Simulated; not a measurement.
**Run report: CH₅AlN₂, geometry relaxation**

- system: CH₅AlN₂
- method: RKS PBE0-D4/def2-TZVP

The geometry: PBE-D4/def2-SVP start. Figures and captions count atoms from 1; the log counts them from 0 in places.

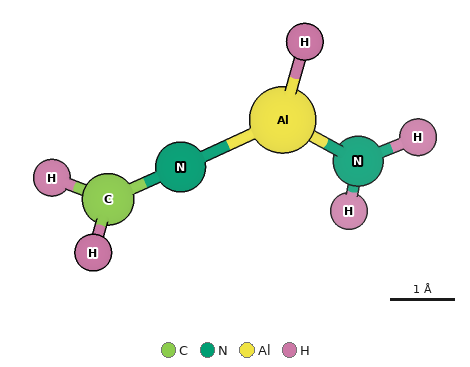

The input geometry (ball-and-stick view, seen at a tilt). Sticks mark near contacts.

### Results in brief

- outcome: converged
- total energy: −10690.1584 eV
- mean-field energy: −10690.0375 eV
- dispersion energy: −0.1209 eV
- SCF solution under orbital rotations: stable
- largest force (length of the vector) at the end: 0.003 eV/Å
- dipole moment: 1.24 D
- hardware: 2 threads of Arm Neoverse V1, 23 GiB of memory available, shared host
- wall time: 24 s (CPU time 45 s)
- peak memory: 0.31 GiB

### Input
```yaml
crystal:
  periodic: [false, false, false]
  atoms:
    - {symbol: C, position_ang: [-0.059111, 2.028396, -0.800306]}
    - {symbol: N, position_ang: [0.228716, 0.896467, -0.340231]}
    - {symbol: Al, position_ang: [0.684693, -0.681707, 0.329227]}
    - {symbol: N, position_ang: [-0.587614, -1.883927, 0.669284]}
    - {symbol: H, position_ang: [-0.288772, 2.915956, -0.149952]}
    - {symbol: H, position_ang: [-0.111376, 2.249770, -1.900942]}
    - {symbol: H, position_ang: [2.215700, -0.995803, 0.608952]}
    - {symbol: H, position_ang: [-1.590499, -1.760713, 0.518298]}
    - {symbol: H, position_ang: [-0.403237, -2.814839, 1.048669]}
basis:
  gaussian: {orbitals: def2-TZVP}
hamiltonian: {xc: pbe0, dispersion: d4}
relax: {f_tol: 0.005, max_steps: 150}
```

Launch command:
```bash
dft run in.yaml --threads 2 --pin off --events-out ev --progress --plain --max-ram 4352MiB
```

### What the program printed
```
Functional definition: PBE0
  name "PBE0"
  cite "Adamo & Barone, J. Chem. Phys. 110, 6158 (1999) doi:10.1063/1.478522"
  cite "Perdew, Burke & Ernzerhof, Phys. Rev. Lett. 77, 3865 (1996) doi:10.1103/PhysRevLett.77.3865"
  parent pbe
  parameter a = 0.25
  parameter kappa = 0.804
  parameter beta = 0.06672455060314922
  exchange = (1 - a)*pbe_x(kappa = kappa, mu = beta*pi^2/3) + a*exact_x
  correlation = pbe_c(beta = beta)
989 factors; their error is unknown
mean field evaluation 1: about -10677.5466 eV, gradient 8.0e1 eV
mean field evaluation 2: about -10655.8267 eV, gradient 1.2e2 eV
mean field evaluation 4: about -10689.6971 eV, gradient 1.2e1 eV
mean field evaluation 8: about -10689.9784 eV, gradient 1.3e-1 eV
mean field evaluation 16: about -10689.9935 eV, gradient 5.9e-5 eV
mean field -10689.99349825 eV, -392.8500151229 hartree, gradient 5.9e-5 eV, S^2 0.000000; 0 other end points of the search recorded, 0 dependent functions left out
the calculation of the forces begins
reference -10689.99353442 eV, -392.8500164520 hartree; 19, 19 occupied and 141, 141 virtual orbitals, 989 factors
relax step   1: F+E_penalty+E_count = -10690.11311538 eV  Δ(F+E_penalty+E_count) = +0.000e0 eV  max|allowed force component| = 6.703e-1 eV/Å  Δτ_max = 0.0000 Å  (27 SCF iters, accepted)
these checks for a lower state are left out or cut short: starts, cluster_reference, orbital_swaps, neighbouring_geometries, increment
989 factors; their error is unknown
mean field -10690.03379180 eV, -392.8514958835 hartree, gradient 7.7e-6 eV, S^2 0.000000; 0 other end points of the search recorded, 0 dependent functions left out
the calculation of the forces begins
reference -10690.03382786 eV, -392.8514972088 hartree; 19, 19 occupied and 141, 141 virtual orbitals, 989 factors
relax step   2: F+E_penalty+E_count = -10690.15422333 eV  Δ(F+E_penalty+E_count) = -4.111e-2 eV  max|allowed force component| = 1.990e-1 eV/Å  Δτ_max = 0.0299 Å  (34 SCF iters, accepted)
these checks for a lower state are left out or cut short: starts, cluster_reference, orbital_swaps, neighbouring_geometries, increment
989 factors; their error is unknown
mean field -10690.03089940 eV, -392.8513895897 hartree, gradient 7.9e-6 eV, S^2 0.000000; 0 other end points of the search recorded, 0 dependent functions left out
the calculation of the forces begins
reference -10690.03093539 eV, -392.8513909124 hartree; 19, 19 occupied and 141, 141 virtual orbitals, 989 factors
relax step   3: F+E_penalty+E_count = -10690.15178218 eV  Δ(F+E_penalty+E_count) = +2.441e-3 eV  max|allowed force component| = 3.915e-1 eV/Å  Δτ_max = 0.0247 Å  (33 SCF iters, rejected (line search))
these checks for a lower state are left out or cut short: starts, cluster_reference, orbital_swaps, neighbouring_geometries, increment
989 factors; their error is unknown
mean field evaluation 32: about -10690.0198 eV, gradient 9.9e-1 eV
mean field -10690.03732597 eV, -392.8516257618 hartree, gradient 7.6e-6 eV, S^2 0.000000; 0 other end points of the search recorded, 0 dependent functions left out
the calculation of the forces begins
reference -10690.03736196 eV, -392.8516270844 hartree; 19, 19 occupied and 141, 141 virtual orbitals, 989 factors
relax step   4: F+E_penalty+E_count = -10690.15816683 eV  Δ(F+E_penalty+E_count) = -3.943e-3 eV  max|allowed force component| = 8.399e-2 eV/Å  Δτ_max = 0.0123 Å  (34 SCF iters, accepted)
these checks for a lower state are left out or cut short: starts, cluster_reference, orbital_swaps, neighbouring_geometries, increment
989 factors; their error is unknown
mean field -10690.03741156 eV, -392.8516289073 hartree, gradient 7.6e-6 eV, S^2 0.000000; 0 other end points of the search recorded, 0 dependent functions left out
the calculation of the forces begins
reference -10690.03744754 eV, -392.8516302296 hartree; 19, 19 occupied and 141, 141 virtual orbitals, 989 factors
relax step   5: F+E_penalty+E_count = -10690.15829309 eV  Δ(F+E_penalty+E_count) = -1.263e-4 eV  max|allowed force component| = 1.530e-2 eV/Å  Δτ_max = 0.0053 Å  (35 SCF iters, accepted)
these checks for a lower state are left out or cut short: starts, cluster_reference, orbital_swaps, neighbouring_geometries, increment
989 factors; their error is unknown
mean field -10690.03743952 eV, -392.8516299347 hartree, gradient 7.6e-6 eV, S^2 0.000000; 0 other end points of the search recorded, 0 dependent functions left out
the calculation of the forces begins
reference -10690.03747550 eV, -392.8516312568 hartree; 19, 19 occupied and 141, 141 virtual orbitals, 989 factors
relax step   6: F+E_penalty+E_count = -10690.15834327 eV  Δ(F+E_penalty+E_count) = -5.018e-5 eV  max|allowed force component| = 6.269e-3 eV/Å  Δτ_max = 0.0082 Å  (34 SCF iters, accepted)
these checks for a lower state are left out or cut short: starts, cluster_reference, orbital_swaps, neighbouring_geometries, increment
989 factors; their error is unknown
mean field -10690.03748244 eV, -392.8516315121 hartree, gradient 7.6e-6 eV, S^2 0.000000; 0 other end points of the search recorded, 0 dependent functions left out
the calculation of the forces begins
reference -10690.03751842 eV, -392.8516328344 hartree; 19, 19 occupied and 141, 141 virtual orbitals, 989 factors
relax step   7: F+E_penalty+E_count = -10690.15836496 eV  Δ(F+E_penalty+E_count) = -2.169e-5 eV  max|allowed force component| = 2.004e-3 eV/Å  Δτ_max = 0.0037 Å  (34 SCF iters, accepted)
989 factors; their error is unknown
mean field evaluation 64: about -10690.0375 eV, gradient 3.7e-3 eV
```

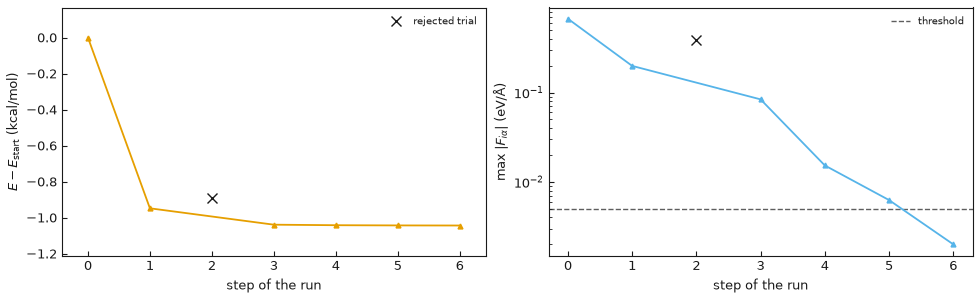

Progress of the relaxation, step by step (the first geometry is step 0 here and step 1 in the log).

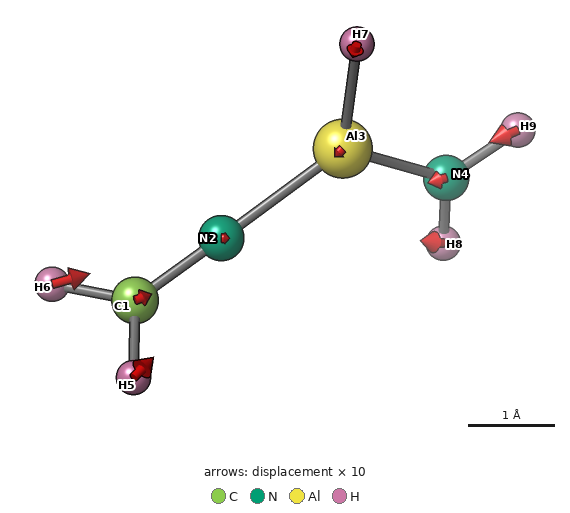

The starting structure with the displacements as red arrows, magnified 10 times (ball-and-stick view, seen at a tilt). The two geometries are laid on each other by the best rigid fit. Over 6 geometry steps the energy falls by 1.04 kcal/mol. The largest force component goes from 0.67 to 0.002 eV/Å. The line search rejected the trial step at point 2 (counted from 0) and went back. H6 moves most after the best rigid fit: 0.048 Å. By element the largest moves are H 0.048 Å, N 0.025 Å, C 0.023 Å, Al 0.015 Å. Distances before and after: N2–Al3 1.774 → 1.752 Å, C1–H5 1.124 → 1.103 Å, Al3–N4 1.783 → 1.766 Å, N4–H8 1.022 → 1.006 Å. (Atoms are counted from 1 in the order of the input.)

```
mean field -10690.03748244 eV, -392.8516315121 hartree, gradient 7.6e-6 eV, S^2 0.000000; 1 other end points of the search recorded, 0 dependent functions left out
the calculation of the forces begins
reference -10690.03751842 eV, -392.8516328344 hartree; 19, 19 occupied and 141, 141 virtual orbitals, 989 factors
Total energy: -10690.15840094 eV, -392.8560751849 hartree
Atom 0 at    -0.060988     2.007392    -0.790875 Å, force     0.000099     0.000298     0.000093 eV/Å
Atom 1 at     0.228357     0.891185    -0.330708 Å, force    -0.001327    -0.000631     0.000405 eV/Å
Atom 2 at     0.677888    -0.670063     0.323902 Å, force    -0.000060     0.001062    -0.000899 eV/Å
Atom 3 at    -0.582347    -1.861172     0.659227 Å, force     0.001325    -0.002004     0.000835 eV/Å
Atom 4 at    -0.287068     2.876243    -0.150080 Å, force     0.000226     0.000123    -0.000180 eV/Å
Atom 5 at    -0.113189     2.210562    -1.873750 Å, force     0.000452    -0.000212     0.000104 eV/Å
Atom 6 at     2.194999    -0.989969     0.602579 Å, force     0.000399     0.000227     0.000057 eV/Å
Atom 7 at    -1.569037    -1.733394     0.508512 Å, force    -0.000679     0.001307    -0.000391 eV/Å
Atom 8 at    -0.400114    -2.777184     1.034193 Å, force    -0.000434    -0.000171    -0.000024 eV/Å
Dipole moment:    -0.246808     0.062205    -0.048017 e Å
```

### Trajectory as extended XYZ (Å, eV, eV/Å), 7 frames, from step=1 to step=7
```
9
Properties=species:S:1:pos:R:3:forces:R:3 step=1 energy=-10690.11312
C    -0.0591    2.0284   -0.8003    0.0963  -0.3754   0.1638
N     0.2287    0.8965   -0.3402   -0.1451   0.6158  -0.2471
Al    0.6847   -0.6817    0.3292   -0.2821   0.1635  -0.0955
N    -0.5876   -1.8839    0.6693   -0.2383  -0.2656   0.0767
H    -0.2888    2.9160   -0.1500    0.1389  -0.5432  -0.3122
H    -0.1114    2.2498   -1.9009    0.0470  -0.1975   0.6078
H     2.2157   -0.9958    0.6090   -0.1843   0.0301  -0.0307
H    -1.5905   -1.7607    0.5183    0.6703  -0.0539   0.0894
H    -0.4032   -2.8148    1.0487   -0.1027   0.6262  -0.2521
9
Properties=species:S:1:pos:R:3:forces:R:3 step=2 energy=-10690.15422
C    -0.0588    2.0139   -0.7943   -0.0429   0.1154  -0.0445
N     0.2266    0.8939   -0.3394    0.0536  -0.1526   0.0662
Al    0.6806   -0.6740    0.3251   -0.1990   0.1120  -0.0645
N    -0.5846   -1.8696    0.6638   -0.0075  -0.0284   0.0090
H    -0.2867    2.8864   -0.1485    0.0433  -0.1531  -0.0907
H    -0.1104    2.2271   -1.8815    0.0164  -0.0542   0.1730
H     2.1992   -0.9888    0.6041   -0.0165   0.0006  -0.0022
H    -1.5755   -1.7463    0.5134    0.1633   0.0053   0.0148
H    -0.4019   -2.7890    1.0403   -0.0106   0.1550  -0.0612
9
Properties=species:S:1:pos:R:3:forces:R:3 step=3 energy=-10690.15178 accepted=F
C    -0.0812    2.0035   -0.7924    0.3915   0.1829  -0.0254
N     0.2123    0.8870   -0.3375   -0.0825  -0.0865   0.0271
Al    0.6730   -0.6691    0.3237   -0.0477   0.0121  -0.0139
N    -0.5815   -1.8654    0.6618    0.0121  -0.0082   0.0053
H    -0.2663    2.8812   -0.1490   -0.1405  -0.0555  -0.0001
H    -0.0951    2.2226   -1.8741   -0.1405  -0.0506   0.0073
H     2.1910   -0.9816    0.6011    0.0118   0.0037   0.0004
H    -1.5690   -1.7444    0.5123   -0.0120   0.0135  -0.0066
H    -0.3947   -2.7801    1.0371    0.0079  -0.0114   0.0059
9
Properties=species:S:1:pos:R:3:forces:R:3 step=4 energy=-10690.15817
C    -0.0580    2.0093   -0.7922   -0.0055  -0.0064   0.0003
N     0.2247    0.8893   -0.3371   -0.0225   0.0297  -0.0114
Al    0.6696   -0.6699    0.3226    0.0840   0.0021   0.0071
N    -0.5834   -1.8652    0.6617   -0.0223  -0.0018  -0.0017
H    -0.2818    2.8764   -0.1485    0.0018   0.0020   0.0099
H    -0.1074    2.2185   -1.8738    0.0037  -0.0048  -0.0082
H     2.1903   -0.9831    0.6009   -0.0252  -0.0015  -0.0020
H    -1.5706   -1.7425    0.5118   -0.0111  -0.0049   0.0008
H    -0.3950   -2.7792    1.0376   -0.0028  -0.0144   0.0053
9
Properties=species:S:1:pos:R:3:forces:R:3 step=5 energy=-10690.15829
C    -0.0598    2.0081   -0.7917   -0.0042  -0.0056   0.0022
N     0.2233    0.8887   -0.3354    0.0095   0.0128  -0.0029
Al    0.6748   -0.6699    0.3232    0.0036   0.0038  -0.0018
N    -0.5838   -1.8617    0.6601    0.0086  -0.0153   0.0067
H    -0.2834    2.8753   -0.1479   -0.0006   0.0028  -0.0013
H    -0.1088    2.2153   -1.8739   -0.0006   0.0020  -0.0015
H     2.1933   -0.9865    0.6022   -0.0095  -0.0001  -0.0009
H    -1.5713   -1.7396    0.5107   -0.0003   0.0061  -0.0024
H    -0.3958   -2.7762    1.0358   -0.0065  -0.0065   0.0019
9
Properties=species:S:1:pos:R:3:forces:R:3 step=6 energy=-10690.15834
C    -0.0615    2.0067   -0.7911    0.0035  -0.0014   0.0010
N     0.2305    0.8902   -0.3333   -0.0030   0.0035  -0.0009
Al    0.6791   -0.6701    0.3237    0.0055   0.0013   0.0000
N    -0.5827   -1.8593    0.6590    0.0033  -0.0063   0.0026
H    -0.2891    2.8737   -0.1484   -0.0004   0.0016  -0.0007
H    -0.1144    2.2117   -1.8735   -0.0004   0.0011  -0.0009
H     2.1958   -0.9922    0.6041   -0.0043   0.0022  -0.0014
H    -1.5694   -1.7320    0.5081   -0.0009   0.0024  -0.0009
H    -0.3999   -2.7750    1.0344   -0.0033  -0.0043   0.0012
9
Properties=species:S:1:pos:R:3:forces:R:3 step=7 energy=-10690.15836
C    -0.0610    2.0074   -0.7909    0.0001   0.0003   0.0001
N     0.2284    0.8912   -0.3307   -0.0013  -0.0006   0.0004
Al    0.6779   -0.6701    0.3239   -0.0001   0.0011  -0.0009
N    -0.5823   -1.8612    0.6592    0.0013  -0.0020   0.0008
H    -0.2871    2.8762   -0.1501    0.0002   0.0001  -0.0002
H    -0.1132    2.2106   -1.8738    0.0005  -0.0002   0.0001
H     2.1950   -0.9900    0.6026    0.0004   0.0002   0.0001
H    -1.5690   -1.7334    0.5085   -0.0007   0.0013  -0.0004
H    -0.4001   -2.7772    1.0342   -0.0004  -0.0002   0.0000
```

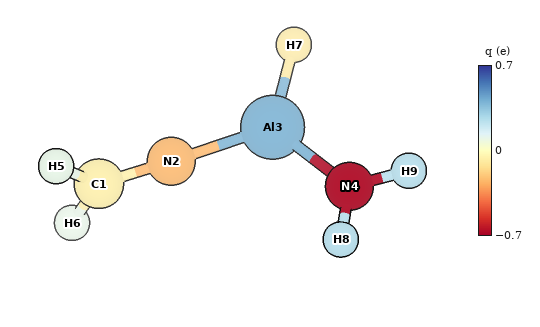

Mulliken charges, as the colour of each atom (ball-and-stick view, seen at a tilt; atoms are numbered from 1 in the order of the input). By element: C −0.07, N −0.67 to −0.25, Al +0.41 and H −0.10 to +0.24 e.
